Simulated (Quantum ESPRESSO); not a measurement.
## Collinear magnetic orders of LiVS2 with Quantum ESPRESSO

A self-consistent run ends on one state, which hangs on the start. Several orders of LiVS2 are started in Quantum ESPRESSO and their energies compared.

Main program and level: Quantum ESPRESSO 7.5; PBEsol; plane waves with GBRV 1.5 PBEsol potentials, no spin-orbit coupling.

## 1. The starting structure

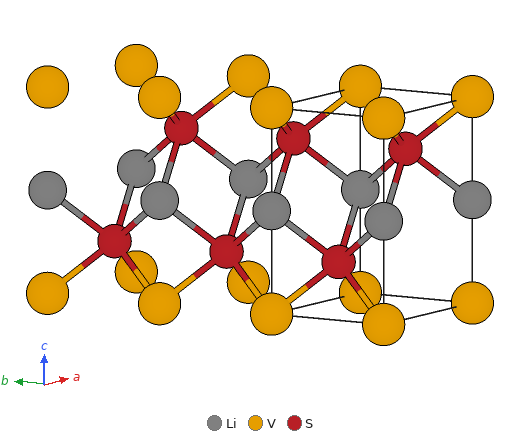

The cell as given, from a free direction (lithium grey, vanadium orange, sulfur red). 1×3×1 cells are drawn. Bonds to atoms that aren't drawn are left out. Some periodic images of atoms are drawn too.

Coordinates:

```
Li V S
1.0
     3.38030    0.00000    0.00000
    -1.69015    2.92743    0.00000
     0.00000    0.00000    6.13810
Li V S
1 1 2
Cartesian
  0.0000 0.0000 3.0690
  0.0000 0.0000 0.0000
  0.0000 1.9516 1.4425
  1.6902 0.9758 4.6956
```

The cell comes from the Crystallography Open Database.

## 2. Run 1, typed as ferro +

The signs are those of the starting moments on the seeded atoms, the atoms that are given a moment.

ASE passes magmoms on as starting_magnetization. pw.x reads values of 1 or more as Bohr magnetons; where all are smaller, it reads them as fractions of the valence charge.

Input file pw.py:

```python
from ase import Atoms
from ase.calculators.espresso import Espresso, EspressoProfile

atoms = Atoms(['Li', 'V', 'S', 'S'],
    cell=[[3.3803, 0.0, 0.0],
         [-1.69015, 2.92742567, 0.0],
         [0.0, 0.0, 6.1381]],
    scaled_positions=[[0.0, 0.0, 0.5],
         [0.0, 0.0, 0.0],
         [0.33333333, 0.66666667, 0.235],
         [0.66666667, 0.33333333, 0.765]],
    pbc=True,
    magmoms=[0.0, 2.0, 0.0, 0.0])
input_data = {
    'control': {'calculation': 'scf', 'prefix': 'pwscf', 'outdir': './tmp', 'disk_io': 'nowf'},
    'system': {'ecutwfc': 40.0, 'ecutrho': 280.0, 'nbnd': 23, 'occupations': 'smearing', 'smearing': 'fd', 'degauss': 0.00367493, 'nspin': 2},
    'electrons': {'conv_thr': 8e-09, 'electron_maxstep': 150, 'mixing_beta': 0.3},
}
atoms.calc = Espresso(
    profile=EspressoProfile(command='mpirun -n 2 pw.x -nk 2', pseudo_dir='pseudo'),
    pseudopotentials={'V': 'v_pbesol_v1.4.uspp.F.UPF', 'S': 's_pbesol_v1.4.uspp.F.UPF', 'Li': 'li_pbesol_v1.4.uspp.F.UPF'},
    input_data=input_data,
    kpts=(8, 8, 4),
    koffset=(0, 0, 0))
energy = atoms.get_potential_energy(force_consistent=True)
print(f'free energy: {energy:.6f} eV')
print('site moments (muB):', atoms.get_magnetic_moments().round(3))
```

Input file espresso.pwi:

```
&CONTROL
   calculation      = 'scf'
   outdir           = './tmp'
   prefix           = 'pwscf'
   disk_io          = 'nowf'
   pseudo_dir       = 'pseudo'
/
&SYSTEM
   nbnd             = 23
   ecutwfc          = 40.0
   ecutrho          = 280.0
   occupations      = 'smearing'
   degauss          = 0.00367493
   smearing         = 'fd'
   nspin            = 2
   starting_magnetization(1) = 0.0
   starting_magnetization(2) = 2.0
   starting_magnetization(3) = 0.0
   ntyp             = 3
   nat              = 4
   ibrav            = 0
/
&ELECTRONS
   electron_maxstep = 150
   conv_thr         = 8e-09
   mixing_beta      = 0.3
/
&IONS
/
&CELL
/
&FCP
/
&RISM
/
ATOMIC_SPECIES
Li  6.94 li_pbesol_v1.4.uspp.F.UPF
V  50.9415 v_pbesol_v1.4.uspp.F.UPF
S  32.06 s_pbesol_v1.4.uspp.F.UPF

K_POINTS automatic
8 8 4  0 0 0

CELL_PARAMETERS angstrom
3.38030000000000 0.00000000000000 0.00000000000000
-1.69015000000000 2.92742567000000 0.00000000000000
0.00000000000000 0.00000000000000 6.13810000000000

ATOMIC_POSITIONS angstrom
Li  0.0000000000 0.0000000000 3.0690500000  
V  0.0000000000 0.0000000000 0.0000000000  
S  -0.0000000169 1.9516171231 1.4424535000  
S  1.6901500169 0.9758085469 4.6956465000
```

Command:

```
$ OMP_NUM_THREADS=1 python3 pw.py > pw.log
```

The program printed:

```text
free energy: -2825.979527 eV
site moments (muB): [ 0.005  1.293 -0.005 -0.005]

--- espresso.pwo ---
Program PWSCF v.7.5 starts

Warning: card &CELL ignored
Warning: card &FCP ignored
Warning: card &RISM ignored

     Message from routine setup:
     using ibrav=0 with symmetry is DISCOURAGED, use correct ibrav instead

     K-points division:     npool     =       2
     Subspace diagonalization in iterative solution of the eigenvalue problem:

     G-vector sticks info
     --------------------
     sticks:   dense  smooth     PW     G-vecs:    dense   smooth      PW
     Sum         793     451    139                32353    14009    2359

     Using Slab Decomposition

     bravais-lattice index     =            0
     lattice parameter (alat)  =       6.3878  a.u.
     unit-cell volume          =     409.8941 (a.u.)^3
     number of atoms/cell      =            4
     number of atomic types    =            3
     number of electrons       =        28.00
     number of Kohn-Sham states=           23
     kinetic-energy cutoff     =      40.0000  Ry
     charge density cutoff     =     280.0000  Ry
     scf convergence threshold =      8.0E-09
     mixing beta               =       0.3000
     number of iterations used =            8  plain     mixing
     Exchange-correlation= SLA  PW   PSX  PSC
                           (   1   4  10   8   0   0   0)

     celldm(1)=   6.387841  celldm(2)=   0.000000  celldm(3)=   0.000000
     celldm(4)=   0.000000  celldm(5)=   0.000000  celldm(6)=   0.000000

     crystal axes: (cart. coord. in units of alat)
               a(1) = (   1.000000   0.000000   0.000000 )
               a(2) = (  -0.500000   0.866025   0.000000 )
               a(3) = (   0.000000   0.000000   1.815845 )

     reciprocal axes: (cart. coord. in units 2 pi/alat)
               b(1) = (  1.000000  0.577350 -0.000000 )
               b(2) = (  0.000000  1.154701  0.000000 )
               b(3) = (  0.000000 -0.000000  0.550708 )

     PseudoPot. # 1 for Li read from file:
     li_pbesol_v1.4.uspp.F.UPF
     Pseudo is Ultrasoft, Zval =  3.0
     Generated by new atomic code, or converted to UPF format
     Using radial grid of  751 points,  5 beta functions with:
                l(1) =   0
                l(2) =   0
                l(3) =   0
                l(4) =   1
                l(5) =   1
     Q(r) pseudized with 10 coefficients,  rinner =    1.150   1.150   1.150

     PseudoPot. # 2 for V  read from file:
     v_pbesol_v1.4.uspp.F.UPF
     Pseudo is Ultrasoft + core correction, Zval = 13.0
     Generated by new atomic code, or converted to UPF format
     Using radial grid of  853 points,  6 beta functions with:
                l(1) =   0
                l(2) =   0
                l(3) =   1
                l(4) =   1
                l(5) =   2
                l(6) =   2
     Q(r) pseudized with  8 coefficients,  rinner =    1.100   1.100   1.100
                                                       1.100   1.100

     PseudoPot. # 3 for S  read from file:
     s_pbesol_v1.4.uspp.F.UPF
     Pseudo is Ultrasoft + core correction, Zval =  6.0
     Generated by new atomic code, or converted to UPF format
     Using radial grid of  907 points,  6 beta functions with:
                l(1) =   0
                l(2) =   0
                l(3) =   1
                l(4) =   1
                l(5) =   2
                l(6) =   2
     Q(r) pseudized with  8 coefficients,  rinner =    1.300   1.300   1.300
                                                       1.300   1.300

     atomic species   valence    mass     pseudopotential
     Li                3.00     6.94000     Li( 1.00)
     V                13.00    50.94150     V ( 1.00)
     S                 6.00    32.06000     S ( 1.00)

     Starting magnetic structure
     atomic species   magnetization
     Li              0.000
     V               0.154
     S               0.000

     12 Sym. Ops., with inversion, found

   Cartesian axes

     site n.     atom                  positions (alat units)
         1        Li     tau(   1) = (   0.0000000   0.0000000   0.9079224  )
         2        V      tau(   2) = (   0.0000000   0.0000000   0.0000000  )
         3        S      tau(   3) = (  -0.0000000   0.5773503   0.4267235  )
         4        S      tau(   4) = (   0.5000000   0.2886751   1.3891212  )

     number of k points=    35  Fermi-Dirac smearing, width (Ry)=  0.0037
                       cart. coord. in units 2pi/alat
        k(    1) = (   0.0000000   0.0000000   0.0000000), wk =   0.0039062
        k(    2) = (   0.0000000   0.0000000   0.1376770), wk =   0.0078125
        k(    3) = (   0.0000000   0.0000000  -0.2753539), wk =   0.0039062
        k(    4) = (   0.0000000   0.1443376   0.0000000), wk =   0.0234375
        k(    5) = (   0.0000000   0.1443376   0.1376770), wk =   0.0234375
        [... 30 further k-points ...]

     Dense  grid:    32353 G-vectors     FFT dimensions: (  36,  36,  64)

     Smooth grid:    14009 G-vectors     FFT dimensions: (  25,  25,  48)

     Check: negative core charge=   -0.000001
     Generating pointlists ...
     new r_m :   0.3100 (alat units)  1.9804 (a.u.) for type    1
     new r_m :   0.2961 (alat units)  1.8917 (a.u.) for type    2
     new r_m :   0.2961 (alat units)  1.8917 (a.u.) for type    3

     Initial potential from superposition of free atoms

     starting charge      27.5480, renormalised to      28.0000

     negative rho (up, down):  5.615E-04 4.100E-04
     Starting wfcs are   23 randomized atomic wfcs

     Self-consistent Calculation

     iteration #  1     ecut=    40.00 Ry     beta= 0.30
     Davidson diagonalization with overlap
     ethr =  1.00E-02,  avg # of iterations =  5.6

     negative rho (up, down):  6.091E-04 6.070E-04

     total energy              =    -207.17223473 Ry
     estimated scf accuracy    <       1.68183660 Ry

     total magnetization       =     0.87 Bohr mag/cell
     absolute magnetization    =     0.93 Bohr mag/cell

     iteration #  2     ecut=    40.00 Ry     beta= 0.30
     Davidson diagonalization with overlap
     ethr =  6.01E-03,  avg # of iterations =  2.2

     negative rho (up, down):  4.476E-04 5.810E-04

     total energy              =    -207.14272988 Ry
     estimated scf accuracy    <       4.37347644 Ry

     total magnetization       =     1.68 Bohr mag/cell
     absolute magnetization    =     1.97 Bohr mag/cell

     iteration #  3     ecut=    40.00 Ry     beta= 0.30
     Davidson diagonalization with overlap
     ethr =  6.01E-03,  avg # of iterations =  1.2

     negative rho (up, down):  4.095E-04 6.495E-04

     total energy              =    -207.70500693 Ry
     estimated scf accuracy    <       0.19181949 Ry

     total magnetization       =     1.18 Bohr mag/cell
     absolute magnetization    =     1.26 Bohr mag/cell

     [... further iterations left out ...]

     iteration # 15     ecut=    40.00 Ry     beta= 0.30
     Davidson diagonalization with overlap
     ethr =  3.85E-09,  avg # of iterations =  1.0

     negative rho (up, down):  1.441E-04 9.567E-04

     total energy              =    -207.70566920 Ry
     estimated scf accuracy    <       0.00000064 Ry

     total magnetization       =     1.54 Bohr mag/cell
     absolute magnetization    =     1.63 Bohr mag/cell

     iteration # 16     ecut=    40.00 Ry     beta= 0.30
     Davidson diagonalization with overlap
     ethr =  2.28E-09,  avg # of iterations =  2.9

     negative rho (up, down):  1.462E-04 9.549E-04

     total energy              =    -207.70568153 Ry
     estimated scf accuracy    <       0.00000013 Ry

     total magnetization       =     1.57 Bohr mag/cell
     absolute magnetization    =     1.66 Bohr mag/cell

     iteration # 17     ecut=    40.00 Ry     beta= 0.30
     Davidson diagonalization with overlap
     ethr =  4.72E-10,  avg # of iterations =  2.3

     negative rho (up, down):  1.464E-04 9.547E-04

     total energy              =    -207.70568237 Ry
     estimated scf accuracy    <       0.00000003 Ry

     total magnetization       =     1.56 Bohr mag/cell
     absolute magnetization    =     1.65 Bohr mag/cell

     iteration # 18     ecut=    40.00 Ry     beta= 0.30
     Davidson diagonalization with overlap
     ethr =  1.03E-10,  avg # of iterations =  2.1

     negative rho (up, down):  1.466E-04 9.545E-04

     Magnetic moment per site  (integrated on atomic sphere of radius R)
     atom   1 (R=0.310)  charge=  2.3784  magn=  0.0050
     atom   2 (R=0.296)  charge= 10.7987  magn=  1.2926
     atom   3 (R=0.296)  charge=  4.2084  magn= -0.0052
     atom   4 (R=0.296)  charge=  4.2084  magn= -0.0052

     End of self-consistent calculation

     [... lines left out ...]
     the Fermi energy is     9.0282 ev

!    total energy              =    -207.70568239 Ry
     estimated scf accuracy    <          1.9E-09 Ry
     smearing contrib. (-TS)   =      -0.00261353 Ry
     internal energy E=F+TS    =    -207.70306886 Ry

     The total energy is F=E-TS. E is the sum of the following terms:
     one-electron contribution =    -105.63147598 Ry
     hartree contribution      =      61.63513631 Ry
     xc contribution           =     -39.62058097 Ry
     ewald contribution        =    -124.08614822 Ry

     total magnetization       =     1.56 Bohr mag/cell
     absolute magnetization    =     1.65 Bohr mag/cell

     convergence has been achieved in  18 iterations

=------------------------------------------------------------------------------=
   JOB DONE.
=------------------------------------------------------------------------------=
```

It took 33 s on 2 MPI ranks of Arm Neoverse V2, shared host; peak memory 0.38 GiB; 66 s of CPU time.

Spin moment in the atom's sphere by atom:

```
atom  spin moment in the atom's sphere (μB)
 Li1                                   0.01
  V2                                   1.29
  S3                                  -0.01
  S4                                  -0.01
```

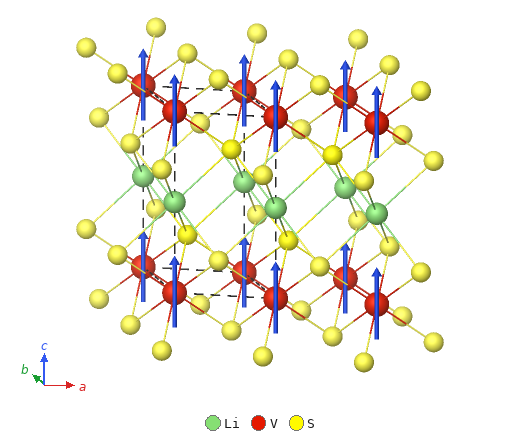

Spin moment in the atom's sphere as arrows, the longest 1.29 μB. Up and down stand for the sign. Arrows give size and sign along the axis of quantisation, drawn up and down the page. 2×1×1 cells are drawn. Some periodic images of atoms are drawn too.

This step gave:

| Item | Value |
| --- | --- |
| smearing term TS | 0.03556 eV |
| magnetization | 1.562 μB |
| absolute magnetization | 1.65 μB |
| final state | ferromagnetic |

(Continued in part 2 of 2.)

[Logs and program files are shortened in this print: banners, set-up blocks, solver, clock and traceback lines can be left out without a mark of their own.]

[Logs are printed without paths, hosts, clocks, repeated set-up lines and the standing remarks that a program may print on its own settings, such as how far it seeks lower states.]

[Hosts, paths, dates, database ids (printed as entryN), source tags and the programs' standing remarks are cut or masked in the printed files.]

[Where a cell is said to come from a database of computed structures, the database is the Materials Project.]
